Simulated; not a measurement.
# ZnSe (Stilleite, F-43m): phonon inputs changed

Aim: a phonon run on ZnSe (Stilleite, F-43m) at the usual settings, then tests of other inputs against it.

Main program and level: unnamed code; DFT LDA, scalar-relativistic, plane waves, norm-conserving pseudopotentials.

## (1) The structure

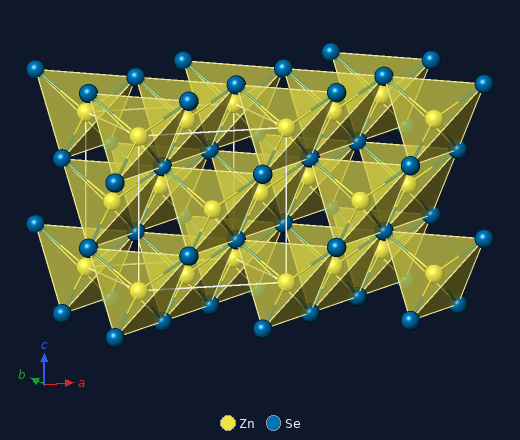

The cell as given, slightly off an axis (zinc yellow, selenium blue). 2×1×1 cells are drawn. This picture shows the conventional cell, with its axes. Some periodic images of atoms are drawn too.

## (2) Zone-centre response

The cell comes from relaxations at this level that are not shown. The zone centre comes first: it holds the modes that light can see, as far as symmetry allows. The response to a homogeneous field gives the Born charges and the dielectric tensor, and its change with displacement the Raman tensors.

input.yaml reads:

```yaml
crystal:
  lattice:
    - [0.0, 2.7833494746, 2.7833494746]
    - [2.7833494746, 0.0, 2.7833494746]
    - [2.7833494746, 2.7833494746, 0.0]
  atoms:
    - { symbol: Zn, position: [0.0, 0.0, 0.0] }
    - { symbol: Se, position: [0.25, 0.25, 0.25] }
kpoints:
  mp_grid: { grid: [8, 8, 8] }
hamiltonian:
  xc: lda
  pseudopotentials: { kind: nc }
scf:
  occupations: { method: fixed }
output:
  eigenvalues: true
phonons:
  method: dfpt
  dielectric: true
  rigid_motions: translations
  raman: true
```

Run with:

```bash
$ dft run input.yaml --threads 4 --pin off --max-ram 7168MiB --backend cpu --events-out ev --progress --plain --runs-dir out
```

Log:

```text
Engine: dft, aarch64-unknown-linux-gnu
Pseudopotentials: kind: nc
Pseudopotential: Zn, nc, valence charge 20, recommended cutoff 1142.878222 eV (normal), Zn.nc.paw (PseudoDojo's, or run here from an input of PseudoDojo's: the run reads no file of this project's for it)
Pseudopotential: Se, nc, valence charge 16, recommended cutoff 1170.089609 eV (normal), Se.nc.paw (PseudoDojo's, or run here from an input of PseudoDojo's: the run reads no file of this project's for it)
Functional definition: SPW92
  exchange = slater_x
  correlation = pw_c
Crystal: 2 atoms, lattice volume = 43.125 Å³
Basis set: ecut = 1170.089609 eV, 3839 PW (Γ), exchange–correlation on 90×90×90 points (8 copies of the dense FFT grid, shifted against one another)
Bands: 22, of which v1, the nominal top of the filled ones, is band 18 counted from 1 (17 counted from 0)
Symmetry: 24 space group operations
k-points: 95 of 512 (irreducible under 4 space group operations, time reversal used)
Non-local potential: Zn, projectors of the file, l = 0: 2, l = 1: 2, l = 2: 2
Non-local potential: Se, projectors of the file, l = 0: 2, l = 1: 2, l = 2: 2
Initial density: superposition of atomic densities (chi_scale 0.1, normalization cell, long waves kept (reshape's long-wave potential 0.00 eV rms))
Initial wavefunctions: pseudopotential atomic-orbital guess
Functional: x = slater, c = lda
SCF iter   1: F=—  HF=-8985.107151 eV  |F-HF|=—  |Δ(HF+E_count)|=         —  Δρ=9.47e-2  dr2=3.10e0  ethr=3.10e-3  ⟨swp⟩=4.7  Hψ=8171  notcnv=0  defer=182
preconditioner: auto → none  [insulator: Δε(μ)=0.972 eV  Ē_g=13.443 eV  n_scr=14 (ndim 8)  ℏωp=24.0 eV  f_vac=0.113  ε∞_Penn≈4.2]
SCF iter   2: F=—  HF=-8984.019475 eV  |F-HF|=—  |Δ(HF+E_count)|=    1.09e0  Δρ=3.40e-2  dr2=3.37e-1  ethr=3.10e-3  ⟨swp⟩=3.1  Hψ=5571  notcnv=0  defer=136
SCF iter   3: F=—  HF=-8983.913051 eV  |F-HF|=—  |Δ(HF+E_count)|=   1.06e-1  Δρ=1.07e-2  dr2=2.22e-2  ethr=9.35e-4  ⟨swp⟩=3.0  Hψ=3710  notcnv=0  defer=182
SCF iter   4: F=—  HF=-8983.905946 eV  |F-HF|=—  |Δ(HF+E_count)|=   7.11e-3  Δρ=3.00e-3  dr2=1.74e-3  ethr=6.18e-5  ⟨swp⟩=2.8  Hψ=4280  notcnv=0  defer=182
SCF iter   5: F=—  HF=-8983.905303 eV  |F-HF|=—  |Δ(HF+E_count)|=   6.43e-4  Δρ=6.94e-4  dr2=5.86e-5  ethr=4.82e-6  ⟨swp⟩=2.1  Hψ=3876  notcnv=0  defer=182
SCF iter   6: F=—  HF=-8983.905283 eV  |F-HF|=—  |Δ(HF+E_count)|=   2.05e-5  Δρ=1.41e-4  dr2=4.61e-6  ethr=1.63e-7  ⟨swp⟩=3.0  Hψ=3824  notcnv=0  defer=182
SCF iter   7: F=—  HF=-8983.905255 eV  |F-HF|=—  |Δ(HF+E_count)|=   2.79e-5  Δρ=3.18e-5  dr2=2.45e-7  ethr=1.28e-8  ⟨swp⟩=2.0  Hψ=2600  notcnv=0  defer=111
SCF iter   8: F=—  HF=-8983.905454 eV  |F-HF|=—  |Δ(HF+E_count)|=   1.99e-4  Δρ=1.79e-6  dr2=5.11e-10  ethr=6.79e-10  ⟨swp⟩=2.0  Hψ=2850  notcnv=0  defer=54
SCF iter   9: F=-8983.905454 eV  HF=-8983.905454 eV  |F-HF|=1.09e-11  |Δ(HF+E_count)|=  9.09e-12  Δρ=2.31e-7  dr2=9.12e-12  ethr=1.00e-12  ⟨swp⟩=8.7  Hψ=13575  notcnv=0
SCF 1 converged in 9 iterations: F = -8983.905454 eV  dr2 = 9.12e-12
DFPT response loops at Γ: preconditioner auto → none (the input reference at scf.mixing.eps_inf says where Resta's filter doesn't serve); β = 0.50; Broyden in place of MSR1
── the response to a field inside a basis, on 10×10×10 k-points: an SCF that follows is theirs, and a resumed run solves both again ──
Bands: 19, of which v1, the nominal top of the filled ones, is band 18 counted from 1 (17 counted from 0)
k-points: 110
Initial density: handed on by an earlier stage of this run
Initial wavefunctions: pseudopotential atomic-orbital guess (no wavefunctions were taken with the density)
Eigensolver: Dense (110 Hₖ)
SCF iter   1: F=—  HF=-8983.892742 eV  |F-HF|=—  |Δ(HF+E_count)|=         —  Δρ=1.73e-4  dr2=2.50e-6  ethr=1.00e-1
preconditioner: auto → none  [insulator: Δε(μ)=1.282 eV  Ē_g=9.694 eV  n_scr=14 (ndim 8)  ℏωp=24.0 eV  f_vac=0.157  ε∞_Penn≈7.1]
SCF iter   2: F=—  HF=-8983.892742 eV  |F-HF|=—  |Δ(HF+E_count)|=   4.11e-7  Δρ=8.28e-5  dr2=3.40e-7  ethr=6.93e-9
SCF iter   3: F=—  HF=-8983.892742 eV  |F-HF|=—  |Δ(HF+E_count)|=   2.78e-7  Δρ=2.09e-5  dr2=3.45e-8  ethr=9.45e-10
SCF iter   4: F=—  HF=-8983.892743 eV  |F-HF|=—  |Δ(HF+E_count)|=   1.67e-8  Δρ=4.55e-6  dr2=3.39e-9  ethr=9.57e-11
SCF iter   5: F=—  HF=-8983.892743 eV  |F-HF|=—  |Δ(HF+E_count)|=  5.89e-10  Δρ=1.16e-6  dr2=1.69e-10  ethr=9.42e-12
SCF iter   6: F=-8983.892743 eV  HF=-8983.892743 eV  |F-HF|=3.64e-12  |Δ(HF+E_count)|=  2.18e-11  Δρ=1.59e-7  dr2=2.49e-12  ethr=1.00e-12
SCF 1 converged in 6 iterations: F = -8983.892743 eV  dr2 = 2.49e-12
DFPT response loops at Γ: mixed as the last ones told, above
DFPT response loops at Γ: mixed as the last ones told, above
WARN: field response: ε∞ stands inside a basis, on 10×10×10 points; the force constants stand on the 8×8×8 k-mesh, whose period is 10.64 times the interband length at k = (0.0000, 0.0000, 0.0000), direct gap 1.249 eV, under 14: take them and everything formed from them as unconverged, and compare with a denser kpoints.mp_grid
SCF converged after 9 iterations
Free energy (F): -8983.905454 eV
Harris-Foulkes:  -8983.905454 eV  (|F-HF|=1.09e-11)
Internal energy: -8983.905454 eV  (E = F + TS)
E sigma→0 (E₀):  -8983.905454 eV
Fermi energy:    8.915196 eV
--- Per-component energies (eV) ---
  E_band       = -983.097762
  E_kinetic    = 4639.621343
  E_local      = -8464.252974  (includes V_loc(G=0)·N_el)
  E_nonlocal   = -2692.359625
  E_hartree    = 3339.501050
  E_xc         = -1252.564284
  E_vxc        = -1145.108435  (∫ρ·V_xc dr)
  E_ewald      = -4553.850965
  E_smearing   = -0.000000  (= −TS)
  E_closure    = 0.000000  (closes the sum)
  Σ components = -8983.905454   (vs F -8983.905454, Δ=0.00e0)
--- Band table (eV; the first three rows and the last of 95) ---
  k-point 0: bands = [... 14 lower, 2.4732, 8.9152, 8.9152, 8.9152, 10.1646, 14.6175, 14.6175, 14.6175]
  k-point 1: bands = [... 14 lower, 2.4714, 7.5007, 8.7457, 8.7457, 11.1912, 14.5712, 14.8910, 14.8910]
  k-point 2: bands = [... 14 lower, 2.4729, 5.6615, 8.3875, 8.3875, 11.6109, 15.2877, 15.2877, 15.4774]
  k-point 94: bands = [... 14 lower, 2.8186, 3.9001, 5.8922, 5.9594, 14.2674, 14.6104, 15.8515, 16.4819]
--- Phonons (Γ-DFPT): 2 representative perturbations + reference, on 95 of 512 k-points (Σ response iterations 6) ---
  k mesh reduced under 4 symmetry operations, with k and −k counted as one. Each operation leaves every solved perturbation unchanged. A smaller set is not considered because the run solves the response to a homogeneous field
  ASR residual: 4.065e-4 → 0.000e0 eV/Å²; symmetrization residual: 1.983e-5 eV/Å²
  ASR residual per site (eV/Å²): 3.26e-4 4.06e-4
  Γ frequencies (cm⁻¹): 0.00 0.00 0.00 218.63 218.63 218.63
  ε∞ (high-frequency dielectric tensor):
        7.523297     0.000000     0.000000
        0.000000     7.523297     0.000000
        0.000000     0.000000     7.523297
  ε⁰ (static dielectric tensor: ions relaxed, cell fixed):
       10.107349    -0.000000    -0.000000
       -0.000000    10.107349    -0.000000
       -0.000000    -0.000000    10.107349
  ε⁰ − ε∞ (ionic part):
        2.584052    -0.000000    -0.000000
       -0.000000     2.584052    -0.000000
       -0.000000    -0.000000     2.584052
  softest optical mode at Γ: 218.63 cm⁻¹; the repairs (sum rule, projections) moved no ω² at Γ by more than (1.38 cm⁻¹)²
  Born effective charges Z* (e; rows j = field, columns β = displacement):
    site 0:
         1.96768   -0.00000   -0.00000
        -0.00000    1.96768    0.00000
        -0.00000    0.00000    1.96768
    site 1:
        -1.96768    0.00000    0.00000
         0.00000   -1.96768   -0.00000
         0.00000   -0.00000   -1.96768
  Z* charge neutrality: 1.939e-4 e pre-enforcement
  solved inside a basis spanned on kpoints, on 10×10×10 k-points transformed towards the longest dipole: ε∞ is read to err by 2.0e-2, Z* by 2.1e-2 e (field_mesh: kpoints solves on kpoints); Z* is corrected for what the basis lacks
  Raman tensors (in the event stream and the table raman_tensors.tsv): an entry may err by 9.9e-3 Å², one of the second-order susceptibility by 6.3e-1 pm/V (basis, points and sum rule); their sum over the sites missed zero by 7.125e-5 Å² ahead of its enforcement
  optical modes at Γ without the LO–TO term, one row a degenerate level:
      ω (cm⁻¹)  modes    IR ((D/Å)²/amu)  static Raman (Å⁴/amu)  depolarisation
        218.63      3             7.4920                 1.5969           0.750
  optical modes at Γ + LO–TO along q̂ = [1.0000, 0.0000, 0.0000]:
      ω (cm⁻¹)  modes    IR ((D/Å)²/amu)  static Raman (Å⁴/amu)  depolarisation
        218.63      2             4.9947                 1.0646           0.750
        253.41      1             2.4973                17.8624           0.750
  optical modes at Γ + LO–TO along q̂ = [0.0000, 1.0000, 0.0000]:
      ω (cm⁻¹)  modes    IR ((D/Å)²/amu)  static Raman (Å⁴/amu)  depolarisation
        218.63      2             4.9947                 1.0646           0.750
        253.41      1             2.4973                17.8624           0.750
  optical modes at Γ + LO–TO along q̂ = [0.0000, 0.0000, 1.0000]:
      ω (cm⁻¹)  modes    IR ((D/Å)²/amu)  static Raman (Å⁴/amu)  depolarisation
        218.63      2             4.9947                 1.0646           0.750
        253.41      1             2.4973                17.8624           0.750
```

Elapsed: 9.8 min, on 4 threads of Arm Neoverse N1, shared host; peak memory 1.7 GiB; 35 min of CPU time.

This step gave:

```yaml
gap_on_the_k_mesh: 1.249 eV
volume_per_atom: 21.56 Å³
sum_rule_residual_before_enforcement: 4.06e-4 eV/Å²
miss_of_the_charge_sum_rule: 1.94e-4 e
estimated_error_of_the_dielectric_tensor: 0.02016
estimated_error_of_the_born_charges: 0.02067 e
point_group: -43m
highest_optical_mode_at_the_zone_centre_no_lo_to_term: 218.6 cm⁻¹
lowest_optical_zone_centre_mode: 218.6 cm⁻¹
mean_high_frequency_dielectric_constant: 7.523
largest_born_charge_third_of_the_trace: 1.968 e
mean_static_dielectric_constant: 10.11
top_of_the_zone_centre_spectrum_with_the_field: 253.4 cm⁻¹
```

Without the LO-TO term. Patterns of degenerate modes are one choice out of their space. The modes at Γ (shares of kinetic energy by element, %):

```
mode  frequency (cm⁻¹)  symmetry  Zn %  Se %
   1               0.0  acoustic    45    55
   2               0.0  acoustic    45    55
   3               0.0  acoustic    45    55
   4             218.6        T2    55    45
   5             218.6        T2    55    45
   6             218.6        T2    55    45
```

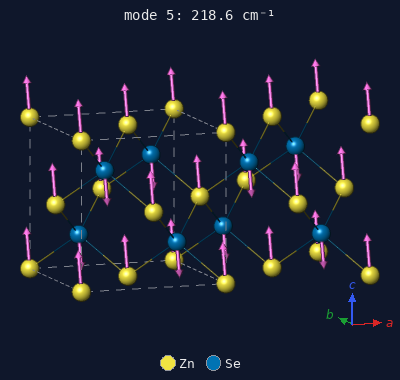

Displacement patterns of mode 5 at Γ; arrows are exaggerated. Bonds to atoms that aren't drawn are left out. 2×1×1 conventional cells are drawn. Some periodic images of atoms are drawn too.

Before it was imposed, the acoustic sum rule was missed by 4.1e-4 eV/Å² and the charge sum rule by 1.9e-4 e. Small misses are needed for a sound result but don't prove that mesh and cutoff are converged. The lowest optical mode is real, 219 cm⁻¹.

The log warns of the k mesh: “the force constants stand on the 8×8×8 k-mesh, whose period is 10.64 times the interband length at k = (0.0000, 0.0000, 0.0000), direct gap 1.249 eV, under 14: take them and everything formed from them as unconverged”.

## (3) Phonons on a q mesh

Stability and thermal properties need the whole zone. Linear response on a 4×4×4 q mesh gives force constants as far as a supercell of that size would, and the tensors from the zone-centre run are typed in so that the long-range dipole term is interpolated apart.

input.yaml, the sections that differ from step 2:

```yaml
phonons:
  method: dfpt
  qmesh: [4, 4, 4]
  temperatures: { t_max: 1000, t_step: 50 }
  qpath:
    path:
      - [[0.0, 0.0, 0.0], [-0.5, -0.5, 0.0], [-0.375, -0.375, 0.25]]
      - [[-0.375, 0.0, 0.375], [0.0, 0.0, 0.0], [0.0, 0.0, 0.5], [-0.5, -0.25, 0.25], [-0.5, -0.5, 0.0]]
    npoints: 10
  non_analytic_term:
    high_frequency_dielectric_tensor: [[7.5233, 0.0, 0.0], [0.0, 7.5233, 0.0], [0.0, 0.0, 7.5233]]
    born_effective_charges:
      - { species: Zn, tensor: [[1.9677, 0.0, 0.0], [0.0, 1.9677, 0.0], [0.0, 0.0, 1.9677]] }
      - { species: Se, tensor: [[-1.9677, 0.0, 0.0], [0.0, -1.9677, 0.0], [0.0, 0.0, -1.9677]] }
    source: "zone-centre run at this cell"
# crystal, kpoints, hamiltonian, scf, output: as in step 2
```

Log:

```text
Warning: phonons: the dynamical matrix that this run interpolates holds no multipole term above the dipole-dipole one, and a site of this crystal is no centre of inversion, so its interpolated transverse optical and acoustic branches and sound speeds can stay off near Gamma, and the density of states and the thermodynamics with them. What a run solves at a wave vector of phonons.qpoints, Gamma apart, where the deck admits one, is free of this, and under fd what a larger phonons.supercell samples
[...]
Crystal: 2 atoms, lattice volume = 43.125 Å³
Basis set: ecut = 1170.089609 eV, 3839 PW (Γ), exchange–correlation on 90×90×90 points (8 copies of the dense FFT grid, shifted against one another)
Bands: 22, of which v1, the nominal top of the filled ones, is band 18 counted from 1 (17 counted from 0)
Symmetry: 24 space group operations
k-points: 29 of 512 (time reversal used)
[...]
SCF iter   1: F=—  HF=-8985.107136 eV  |F-HF|=—  |Δ(HF+E_count)|=         —  Δρ=9.47e-2  dr2=3.10e0  ethr=3.10e-3  ⟨swp⟩=4.8  Hψ=2502  notcnv=0  defer=53
[...]
SCF iter   9: F=-8983.905454 eV  HF=-8983.905454 eV  |F-HF|=7.28e-12  |Δ(HF+E_count)|=  2.36e-11  Δρ=2.27e-7  dr2=8.93e-12  ethr=1.00e-12  ⟨swp⟩=6.8  Hψ=4232  notcnv=0
SCF 1 converged in 9 iterations: F = -8983.905454 eV  dr2 = 8.93e-12
NSCF: frozen V_eff on 29 k-points
[...]
DFPT response loops at q = (0, 0, 0) (fractional): preconditioner auto → none (the input reference at scf.mixing.eps_inf says where Resta's filter doesn't serve); β = 0.50; Broyden in place of MSR1
[...]
SCF converged after 9 iterations
Free energy (F): -8983.905454 eV
[...]
Internal energy: -8983.905454 eV  (E = F + TS)
E sigma→0 (E₀):  -8983.905454 eV
Fermi energy:    8.915196 eV
[...]
--- Band table (eV; the first three rows and the last of 29) ---
  k-point 0: bands = [... 14 lower, 2.4732, 8.9152, 8.9152, 8.9152, 10.1646, 14.6175, 14.6175, 14.6175]
  k-point 1: bands = [... 14 lower, 2.4714, 7.5007, 8.7457, 8.7457, 11.1912, 14.5712, 14.8910, 14.8910]
  k-point 2: bands = [... 14 lower, 2.4729, 5.6615, 8.3875, 8.3875, 11.6109, 15.2877, 15.2877, 15.4774]
  k-point 28: bands = [... 14 lower, 2.8186, 3.9001, 5.8922, 5.9594, 14.2674, 14.6104, 15.8515, 16.4819]
--- Phonons (Γ-DFPT): 2 representative perturbations + reference (Σ response iterations 6) ---
  ASR residual: 3.609e-4 → 0.000e0 eV/Å²; symmetrization residual: 1.713e-4 eV/Å²
  ASR residual per site (eV/Å²): 3.61e-4 2.81e-4
  Γ frequencies (cm⁻¹): 0.00 0.00 0.00 218.62 218.62 218.62
--- Phonons (arbitrary-q DFPT): 8 irreducible q on the 4×4×4 mesh ---
  q = [0.0000, 0.0000, 0.0000] (star 1, of the zone-centre solve; hermiticity 5.45e-5, symmetrization 1.12e-14): -0.00 0.00 0.00 218.62 218.62 218.62
  q = [0.0000, 0.0000, 0.2500] (star 8, 2 solved perturbations on 288 of 512 k-point pairs; hermiticity 2.28e-6, symmetrization 1.21e-12, the responses' own estimated error 1.5e-4 eV/Å²): 43.97 43.97 115.68 218.99 218.99 242.71
[...]
q = [0.0000, 0.2500, 0.2500] (star 6, 4 solved perturbations in 528 linear systems a pass and spin channel, the states on 164 of 512 k-point pairs; hermiticity 1.91e-6, symmetrization 4.97e-13, the responses' own estimated error 1.4e-4 eV/Å²): 61.06 61.06 118.48 219.46 219.46 243.70
[...]
sum rule: each row above includes the acoustic sum rule's correction from the zone centre's row sums; it moved no ω² by more than (1.23 cm⁻¹)²
  mesh force constants: q→R imaginary residual 1.76e-18; ASR residual 3.609e-4 → 0.000e0 eV/Å²; symmetrization residual 2.887e-15 eV/Å²
  interpolated dispersion: 63 rows × 6 modes
  density of states and harmonic sums: on the 20×20×20 q-mesh, interpolated from the force constants of a 4×4×4 supercell (with the dipole–dipole term of supplied tensors)
  largest difference from the sums on the solved wave vectors: F 1.12e-2 eV, S 1.52e-5 and C_V 4.00e-6 eV/K
  zero-point energy: 0.059576 eV/cell   skipped modes (ω ≤ 0): 3   left out of the sums: 6.25e-5 of the cell's modes: C_V's classical limit lies that fraction below 3 k_B per atom; for a crystal, a wire or a layer, F and S can be off by more, and a phonons.interpolated_qmesh denser along its periods is the remedy for the sampling
```

Wall time 11 min (4 threads); peak memory 3.6 GiB; 38 min of CPU time.

This step gave:

```yaml
sum_rule_residual_before_enforcement: 3.61e-4 eV/Å²
lowest_frequency_on_the_path: 0 cm⁻¹
highest_frequency_on_the_path_or_at_a_solved_wavevector: 253.4 cm⁻¹
mean_frequency: 160.2 cm⁻¹
debye_temperature_second_moment: 325 K
logarithmic_mean_frequency: 140.4 cm⁻¹
lowest_mode_on_the_q_mesh_acoustic_modes_at_gamma_apart: 43.97 cm⁻¹
zero_point_energy_per_atom: 29.79 meV
heat_capacity_at_300_k: 23.55 J/(mol atoms K)
vibrational_entropy_at_300_k: 35.53 J/(mol atoms K)
```

Frequencies (cm⁻¹) solved at each irreducible wavevector; negative means imaginary. Frequencies by wavevector, by row:

```
q in reciprocal lattice units  star  mode 1  mode 2  mode 3  mode 4  mode 5  mode 6
                        0 0 0     1       0       0       0   218.6   218.6   218.6
                     0 0 0.25     8      44      44   115.7     219     219   242.7
                     0 0 -0.5     4      54      54   175.1   220.7   220.7   221.1
                  0 0.25 0.25     6    61.1    61.1   118.5   219.5   219.5   243.7
                  0 0.25 -0.5    24    67.2    88.3     163   213.3   221.2   232.5
                 0 0.25 -0.25    12    61.7    88.8   146.6   215.2   219.1   236.3
                  0 -0.5 -0.5     3    70.1    70.1   199.9   205.4   223.7   223.7
              0.25 -0.5 -0.25     6    84.3    94.8   185.6     186   225.2   234.8
```

Symmetry leaves 8 wavevectors to solve. The lowest mode among them, the acoustic zeros apart, lies at q = (0, 0, 0.25) and is real, 44.0 cm⁻¹.

## (4) Test: finite displacements in the unit cell alone

The change under test: finite displacements in the unit cell alone. Against the base run the input also has no typed dielectric and Born tensors and a cap on SCF iterations.

input.yaml, the sections that differ from step 3:

```yaml
scf:
  occupations: { method: fixed }
  max_iter: 80
phonons:
  method: fd
# crystal, kpoints, hamiltonian, output: as in step 3
```

Log:

```text
Error: invalid value for `phonons.supercell`: required by the finite-displacement method on a deck with neither qmesh nor qpoints — the diagonal repeat sets the real-space truncation of the force constants; set supercell: [n1, n2, n3], or qmesh: [n1, n2, n3] to solve the wavevectors of that mesh each in its own smallest supercell, or method: dfpt for the supercell-free response
```

The job ended after 0.03 s (4 threads; peak memory 0.15 GiB).

The program refused the input before any cycle.

The program's message: “Error: invalid value for `phonons.supercell`: required by the finite-displacement method on a deck with neither qmesh nor qpoints — the diagonal repeat sets the real-space truncation of the force cons …”

The fault put into the input: finite displacements without a supercell.

(Part 1 of 2 ends here.)

[Logs are printed without paths, hosts, clocks, repeated set-up lines and the standing remarks that a program may print on its own settings, such as how far it seeks lower states.]

[Hosts, paths, dates, database ids (printed as entryN), source tags and the programs' standing remarks are cut or masked in the printed files.]
